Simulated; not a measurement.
**A series of single points on MgO**

System: MgO (8 atoms in the cell).
Method: DFT PBEsol, scalar-relativistic, plane waves, PAW, PAW set soft_1, no spin polarisation.

The 5 runs differ only in the geometry, by a strain of the cell at fixed fractional positions. Against run 3, the strain is εzz = η. The structure derives from a Materials Project entry.

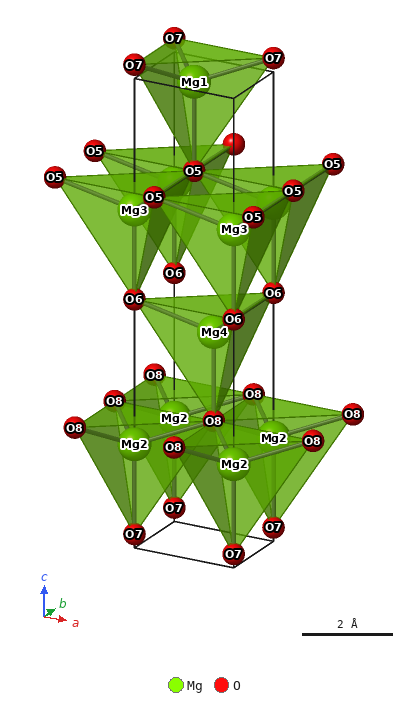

Figure 1. The structure of run 3 (polyhedral view of the cell of the calculation, seen slightly off an axis; polyhedra are completed across the faces of the cell; atoms are numbered from 1 in the order of the input). An atom can appear more than once, as a periodic image.

### Input of run 3
```yaml
crystal:
  lattice:
    - [3.2011, 0.0, 0.0]
    - [-1.60055, 2.7722339201, 0.0]
    - [0.0, 0.0, 10.6938]
  atoms:
    - { symbol: Mg, position: [0.3333333333, 0.6666666667, 0.9695925587] }
    - { symbol: Mg, position: [0.0, 0.0, 0.2209429155] }
    - { symbol: Mg, position: [0.0, 0.0, 0.7209429155] }
    - { symbol: Mg, position: [0.6666666667, 0.3333333333, 0.4695925587] }
    - { symbol: O, position: [0.3333333333, 0.6666666667, 0.7799203897] }
    - { symbol: O, position: [0.0, 0.0, 0.5295423161] }
    - { symbol: O, position: [0.0, 0.0, 0.0295423161] }
    - { symbol: O, position: [0.6666666667, 0.3333333333, 0.2799203897] }
basis:
  ecutwfc: 520.0
kpoints:
  mp_grid: { grid: [9, 9, 4] }
hamiltonian:
  xc: pbesol
  pseudopotentials: { kind: paw, paw: { folder: soft_1 } }
scf:
  occupations: { method: gaussian, width: 0.05 }
output:
  forces: true
  stress: true
  eigenvalues: true
```

Command:
```bash
dft run input.yaml --threads 2 --pin off --max-ram 4096MiB --backend cpu --events-out ev --progress --plain --runs-dir out
```

Run 2 differs from it as follows:
```diff
-    - [0.0, 0.0, 10.6938]
+    - [0.0, 0.0, 10.4160299547]
```

### Results, with one run withheld

```tsv
run	strain parameter η (%)	free energy per atom, from the lowest run given (meV)	pressure (GPa)	gap on the mesh (eV)
1	−10.3901	86.06	18.37	3.95
2	−2.5975	?	?	?
3	0.0000	0.00	1.35	3.57
4	2.5978	15.01	−1.17	3.38
5	5.1946	39.08	−3.24	3.19
```

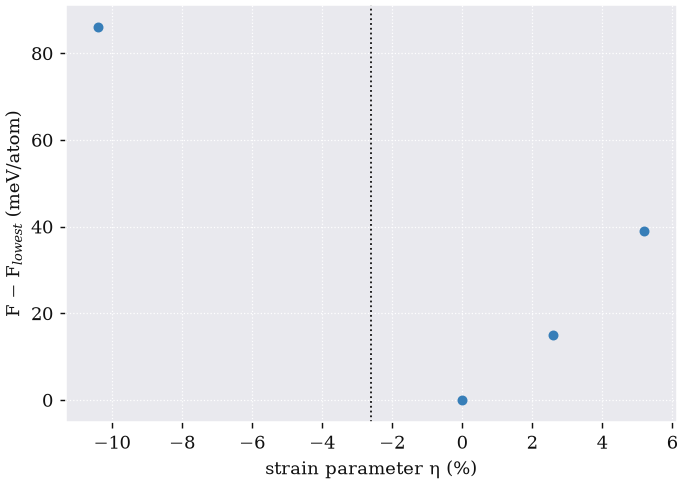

Figure 2. Free energy per atom of the runs given; the dotted line marks run 2.

Fit the runs given and predict run 2.

A quadratic polynomial in the coordinate, fitted to the 4 runs given, misses them by at most 1.47 meV per atom. With x = η + 0.6494, it reads F = −0.11458 + 0.94251 x + 1.0043 x² (meV per atom). At run 2 it gives 1.86 meV per atom, and the run itself gives −3.64. The fit has its minimum at η = −1.1186 %. The fit misses that run by 5.50 meV per atom. The gap on the mesh goes, without turning, from 3.95 eV in run 1 to 3.19 eV in run 5; run 2 has 3.69 eV. These are gaps of this functional on this mesh, which can miss the band edges; they aren't the measured gap.

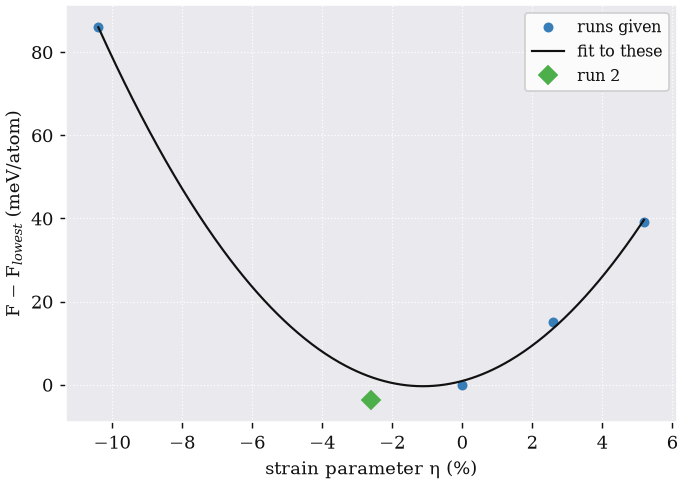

Figure 3. The fit and the withheld run.

### Output, shortened to warnings, some set-up lines, iterations and results (run 2)
```
Warning: [file] the record states the generating functional pbe (its physics header spells it `PBE`), which answers neither for hamiltonian.xc's functional nor for the pbesol family's — results may be inconsistent (PPs are generated against a specific XC)
Warning: [file] the record states the generating functional pbe (its physics header spells it `PBE`), which answers neither for hamiltonian.xc's functional nor for the pbesol family's — results may be inconsistent (PPs are generated against a specific XC)
Basis set: ecut = 520 eV, 2433 PW (Γ), exchange–correlation on 48×48×160 points (8 copies of the dense FFT grid, shifted against one another)
Symmetry: 12 space group operations
k-points: 36 of 324 (time reversal used)
Initial density: superposition of atomic densities (chi_scale 0.1, normalization cell, long waves kept (reshape's long-wave potential 0.00 eV rms))
[...]
SCF iter   1: F=—  HF=-9903.048799 eV  |F-HF|=—  |Δ(HF+E_count)|=         —  Δρ=6.86e-2  dr2=3.48e0  ethr=3.10e-3  ⟨swp⟩=6.3  Hψ=6459  notcnv=0  defer=2
SCF iter   2: F=—  HF=-9902.461446 eV  |F-HF|=—  |Δ(HF+E_count)|=   5.87e-1  Δρ=3.62e-2  dr2=1.18e0  ethr=3.10e-3  ⟨swp⟩=2.1  Hψ=2712  notcnv=0  defer=133
SCF iter   3: F=—  HF=-9902.354524 eV  |F-HF|=—  |Δ(HF+E_count)|=   1.07e-1  Δρ=5.92e-3  dr2=4.19e-2  ethr=1.85e-3  ⟨swp⟩=3.0  Hψ=2470  notcnv=0  defer=133
SCF iter   4: F=—  HF=-9902.358617 eV  |F-HF|=—  |Δ(HF+E_count)|=   4.09e-3  Δρ=1.32e-3  dr2=1.19e-3  ethr=6.55e-5  ⟨swp⟩=3.0  Hψ=2612  notcnv=0  defer=133
SCF iter   5: F=—  HF=-9902.360054 eV  |F-HF|=—  |Δ(HF+E_count)|=   1.44e-3  Δρ=2.44e-4  dr2=3.78e-5  ethr=1.86e-6  ⟨swp⟩=2.0  Hψ=1739  notcnv=0  defer=61
SCF iter   6: F=—  HF=-9902.360171 eV  |F-HF|=—  |Δ(HF+E_count)|=   1.16e-4  Δρ=6.07e-5  dr2=2.09e-6  ethr=5.91e-8  ⟨swp⟩=2.0  Hψ=2376  notcnv=0  defer=61
SCF iter   7: F=-9902.360174 eV  HF=-9902.360174 eV  |F-HF|=7.02e-8  |Δ(HF+E_count)|=   3.33e-6  Δρ=9.43e-6  dr2=8.49e-8  ethr=1.56e-10  ⟨swp⟩=8.7  Hψ=7225  notcnv=0
SCF 1 converged in 7 iterations: F = -9902.360174 eV  dr2 = 8.49e-8
SCF converged after 7 iterations
Free energy (F): -9902.360174 eV
Harris-Foulkes:  -9902.360174 eV  (|F-HF|=7.02e-8)
Internal energy: -9902.360174 eV  (E = F + TS)
E sigma→0 (E₀):  -9902.360174 eV
Fermi energy:    6.638830 eV
--- Per-component energies (eV) ---
  E_band       = -1324.240886
  E_kinetic    = 967.294464
  E_local      = -7764.212836  (includes V_loc(G=0)·N_el)
  E_nonlocal   = 992.201843
  E_hartree    = 2661.865799
  E_xc         = -395.050381
  E_vxc        = -508.653914  (∫ρ·V_xc dr)
  E_paw        = -1783.844185  (= ΣΔE_a)
  E_vpaw       = -334.598158  (= ΣTr[D̂ρ^β])
  E_aug_tail   = 0.000758  (compensation charges beyond the density's cutoff)
  E_ewald      = -4580.992237
  E_core_change = 0.376601  (= ΣΔE_core)
  E_smearing   = -0.000000  (= −TS)
  E_closure    = 0.000000  (closes the sum)
  Σ components = -9902.360174   (vs F -9902.360174, Δ=0.00e0)
--- Forces (eV/Å), atoms counted from 1 ---
  atom   1  Mg     0.00000000    -0.00000000    -0.15218735
  atom   2  Mg    -0.00000000    -0.00000000    -0.17089206
  atom   3  Mg     0.00000000     0.00000000    -0.17089206
  atom   4  Mg     0.00000000     0.00000000    -0.15218735
  atom   5  O     -0.00000000    -0.00000000     0.15934709
  atom   6  O     -0.00000000    -0.00000000     0.16382808
  atom   7  O      0.00000000     0.00000000     0.16382808
  atom   8  O     -0.00000000     0.00000000     0.15934709
  max |Σ_I F_I| component: 1.92e-4 eV/Å
--- Stress (GPa, compression-positive) ---
        5.872689       0.000000      -0.000000
        0.000000       5.872689       0.000000
       -0.000000       0.000000       1.529650
  P = ⅓ Tr σ = 4.4250 GPa (44.250 kbar)
```

The program warns: the PAW datasets were made with another functional.

Time and hardware: 5 timed runs behind this (PBEsol single point; inputs of 8 atoms) took 12 to 15 s of wall time each (median 13 s), on 2 threads of Arm Neoverse N1. The hosts were shared, and the program was a development build.
